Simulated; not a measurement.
# Single-point calculation, with input and output: YAs

The run: single-point calculation of YAs (Fm-3m, 2 atoms in the cell). Method and program: DFT, PBE, plane waves, PAW, no spin polarisation.

The structure derives from an entry of the Crystallography Open Database. Figures and captions count atoms from 1; the log counts them from 0 in places.

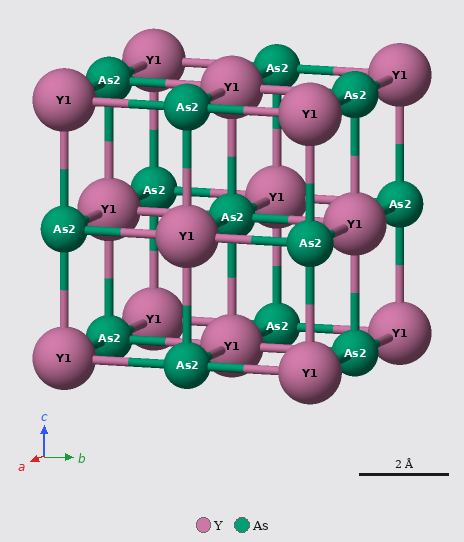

Figure 1. The structure as given in the input (ball-and-stick view of the cell 4 times as large as that of the calculation, set on its symmetry axes, seen slightly off an axis; atoms are numbered from 1 in the order of the input). Near neighbours in the crystal (not all of them lie inside the picture): Y has 6 As at 2.94 Å; As has 6 Y at 2.94 Å.

### Key numbers

| quantity | value |
| --- | --- |
| outcome | converged |
| space group (tolerance 0.01 Å) | Fm-3m (225) |
| electrons treated | 26 |
| free energy | −8707.9354 eV |
| Fermi energy | 10.162 eV |
| pressure | −2.05 GPa |
| largest force (length of the vector) | under 0.001 eV/Å |
| hardware | 1 thread of an Arm (aarch64) CPU, shared host |
| wall time | 4.7 s |
| peak memory | 0.39 GiB |

### Notes

Settings chosen away from the usual ones: scf.eigensolver.kind = "davidson", basis.precision = "f64", scf.occupations.method = "methfessel_paxton", scf.occupations.width = 0.025. The program warns: the field gradients leave out spin–orbit coupling.

### Input
```yaml
crystal:
  lattice:
    - [0.0, 2.9404346603, 2.9404346603]
    - [2.9404346603, 0.0, 2.9404346603]
    - [2.9404346603, 2.9404346603, 0.0]
  atoms:
    - { symbol: "Y", position: [0.0, 0.0, 0.0] }
    - { symbol: As, position: [0.5, 0.5, 0.5] }
kpoints:
  mp_grid: { grid: [12, 12, 12] }
scf:
  occupations: { method: methfessel_paxton, width: 0.025 }
  eigensolver: { kind: davidson }
hamiltonian:
  xc: pbe
  pseudopotentials: { kind: paw }
output:
  forces: true
  stress: true
  eigenvalues: true
  efg: { contact_densities: true }
basis:
  precision: f64
```

Command:
```bash
dft run input.yaml --threads 1 --pin off --max-ram 2048MiB --backend cpu --events-out ev --progress --plain --runs-dir out
```

### The program's output
```
Y: output.efg is read without spin–orbit coupling, which moves field gradients at and beside such atoms by some per cent and up to a factor of two; PAW files take it under magnetization.noncollinear and magnetization.spin_orbit
Engine: dft, aarch64-unknown-linux-gnu
Pseudopotentials: kind: paw
Pseudopotential: Y, paw, valence charge 11, recommended cutoff 420 eV (normal), Y.paw
Pseudopotential: As, paw, valence charge 15, recommended cutoff 420 eV (normal), As.paw
Functional definition: PBE
  parameter kappa = 0.804
  parameter beta = 0.06672455060314922
  exchange = pbe_x(kappa = kappa, mu = beta*pi^2/3)
  correlation = pbe_c(beta = beta)
Crystal: 2 atoms, lattice volume = 50.847 Å³
Basis set: ecut = 420 eV, 965 PW (Γ), exchange–correlation on 60×60×60 points (8 copies of the dense FFT grid, shifted against one another)
Bands: 17, of which v1, the nominal top of the filled ones, is band 13 counted from 1 (12 counted from 0)
Symmetry: 48 space group operations
Space group: Fm-3m (ITA 225), of the structure as read, at distance tolerance 3.7e-5 Å
k-points: 72 of 1728
Non-local potential: Y, projectors of the file, l = 0: 3, l = 1: 2, l = 2: 2, l = 3: 1
Non-local potential: As, projectors of the file, l = 0: 2, l = 1: 2, l = 2: 3, l = 3: 1
PAW form: soft (Blöchl's): semilocal exchange-correlation on the pseudo side does not see the compensation charge
PAW one-centre angular grid: Y, 590 points (default); XC on 64 Gauss nodes
PAW one-centre angular grid: As, 590 points (default); XC on 64 Gauss nodes
Initial density: superposition of atomic densities (neutral atoms: chi_scale 0, normalization atom), corrected by the library's trained network
Initial wavefunctions: pseudopotential atomic-orbital guess
Functional: x = pbe(κ = 0.804, μ = 0.2195149727645171), c = pbe(β = 0.06672455060314922)
SCF iter   1: F=—  HF=-8707.935099 eV  |F-HF|=—  |Δ(HF+E_count)|=         —  Δρ=6.60e-4  dr2=2.70e-4  ethr=1.77e-3  ⟨swp⟩=5.5  Hψ=4723  notcnv=0
preconditioner: auto → none  [insulator: Δε(μ)=0.063 eV  Ē_g=7.232 eV  σ=0.025 eV  W_gap=1.04  n_scr=14 (ndim 8)  ℏωp=14.7 eV  f_vac=0.000  D(μ)=0.08/eV (n_scr^D=0)  ε∞_Penn≈5.1]
SCF iter   2: F=—  HF=-8707.935397 eV  |F-HF|=—  |Δ(HF+E_count)|=   2.98e-4  S|Δr|=    0.00e0  Δρ=3.54e-4  dr2=4.04e-5  ethr=1.04e-6  ⟨swp⟩=4.4  Hψ=3864  notcnv=0
SCF iter   3: F=—  HF=-8707.935404 eV  |F-HF|=—  |Δ(HF+E_count)|=   7.16e-6  S|Δr|=    0.00e0  Δρ=1.92e-4  dr2=6.20e-6  ethr=1.55e-7  ⟨swp⟩=3.7  Hψ=2460  notcnv=0
automatic band count: iteration 3 solves 16 bands in place of 17: the levels show a gap, and the empty bands left out lie too high to hold charge; the band table lists the bands solved (type scf.n_extra_bands for more)
iter 4 solved again at ethr=1.13e-9 eV; its pass at ethr=2.39e-8 eV (dr2=2.93e-7 eV) is discarded
SCF iter   4: F=—  HF=-8707.935416 eV  |F-HF|=—  |Δ(HF+E_count)|=   1.18e-5  S|Δr|=    0.00e0  Δρ=3.43e-5  dr2=3.02e-7  ethr=1.13e-9  ⟨swp⟩=3.8  Hψ=5128  notcnv=0
SCF iter   5: F=-8707.935416 eV  HF=-8707.935416 eV  |F-HF|=2.70e-9  |Δ(HF+E_count)|=   2.72e-7  S|Δr|=    0.00e0  Δρ=4.60e-6  dr2=8.76e-9  ethr=1.13e-9  ⟨swp⟩=3.0  Hψ=2956  notcnv=0
the search or the solves at the SCF's close seem to have found levels that the self-consistency loop had missed (the run counts 1). By its estimate they hold under 1e-12 electrons; where the run keeps them, the occupations were computed again with them
SCF 1 converged in 5 iterations: F = -8707.935416 eV  dr2 = 8.76e-9
  Residual-converged pass: ⟨swp⟩=3.3  Hψ=2396  notcnv=0  max |occ|·‖R‖ = 6.5e-6 eV (tolerance 6.7e-6 eV)  dr2=7.48e-9  dr2_onsite=2.70e-9  max |Δocc| = 9.4e-10
  greatest PAW one-centre occupation: 0.999 electrons in one spin orbital (limit 2), on the As atom at site 1 (counted from 0), in its partial waves of l = 2
SCF converged after 5 iterations
Stability not checked: this state was not tested for a lower state beside it, because cold or Methfessel-Paxton smearing, or corrected tetrahedra, fill the levels in a way that the test cannot read (fill_not_monotonic; see scf.lower_state_search)
Free energy (F): -8707.935416 eV
Harris-Foulkes:  -8707.935416 eV  (|F-HF|=2.70e-9)
Internal energy: -8707.935473 eV  (E = F + TS)
E sigma→0 (E₀):  -8707.935430 eV
Entropy (-TS):   0.000058 eV (0.029 meV/atom)
Fermi energy:    10.161650 eV
Step filling:    the computed levels leave a gap of 0.0631 eV = 2.5 smearing widths at the electron count; against every level under it full and every level over it empty, smearing changes F+E_penalty+E_count by +0.015 meV and its σ→0 estimate by +8.40e-4 meV
--- Per-component energies (eV) ---
  E_band       = -333.913701
  E_kinetic    = 408.280271
  E_local      = -2376.814810  (includes V_loc(G=0)·N_el)
  E_nonlocal   = -621.290360
  E_hartree    = 1178.497131
  E_xc         = -253.599439
  E_vxc        = -279.767115  (∫ρ·V_xc dr)
  E_paw        = -4660.593702  (= ΣΔE_a)
  E_vpaw       = 178.682910  (= ΣTr[D̂ρ^β])
  E_aug_tail   = 0.000011  (compensation charges beyond the density's cutoff)
  E_ewald      = -2382.414576
  E_smearing   = 0.000058  (= −TS)
  E_closure    = -0.000000  (closes the sum)
  Σ components = -8707.935416   (vs F -8707.935416, Δ=0.00e0)
--- Forces (eV/Å), atoms counted from 1 ---
  atom   1  Y     -0.00000000     0.00000000     0.00000000
  atom   2  As     0.00000000    -0.00000000    -0.00000000
  max |Σ_I F_I| component: 1.71e-30 eV/Å
--- Stress (GPa, compression-positive) ---
       -2.045307      -0.000000       0.000000
       -0.000000      -2.045307      -0.000000
        0.000000      -0.000000      -2.045307
  P = ⅓ Tr σ = -2.0453 GPa (-20.453 kbar)
--- PAW observables at the nuclei: V_zz in 10²¹ V/m², potentials from the cell's mean, atoms counted from 1 ---
  atom   1  Y  V_zz =    +0.000000   η = 0.0000   by run symmetry: forbidden
            electrostatic potential = -5714.850938 V   contact ρ = 443889.155594 e/Å³
  atom   2  As V_zz =    -0.000000   η = 0.0000   by run symmetry: forbidden
            electrostatic potential = -4517.254293 V   contact ρ = 235489.424471 e/Å³
--- Band table (eV; the first three rows and the last of 72) ---
  k-point 0: bands = ["-32.4648", "-24.2935", "-24.2935", "-24.2805", "-24.2805", "-24.2805", "-12.3979", "-12.3979", "-12.3979", "-0.7197", "10.5376", "10.5376", "10.5376", "11.4976", "11.4976", "11.4976"]
  k-point 1: bands = ["-32.4641", "-24.2936", "-24.2936", "-24.2805", "-24.2805", "-24.2805", "-12.4100", "-12.3987", "-12.3987", "-0.6487", "9.8317", "10.1279", "10.1279", "11.6455", "11.6455", "11.7350"]
  k-point 2: bands = ["-32.4622", "-24.2937", "-24.2937", "-24.2805", "-24.2804", "-24.2804", "-12.4427", "-12.4008", "-12.4008", "-0.4468", "8.7093", "9.4858", "9.4858", "11.9210", "11.9409", "11.9409"]
  k-point 71: bands = ["-32.4517", "-24.2937", "-24.2923", "-24.2802", "-24.2802", "-24.2794", "-12.4955", "-12.4955", "-12.4579", "0.3968", "7.7619", "7.7619", "7.8509", "12.7901", "12.7901", "13.7283"]
```
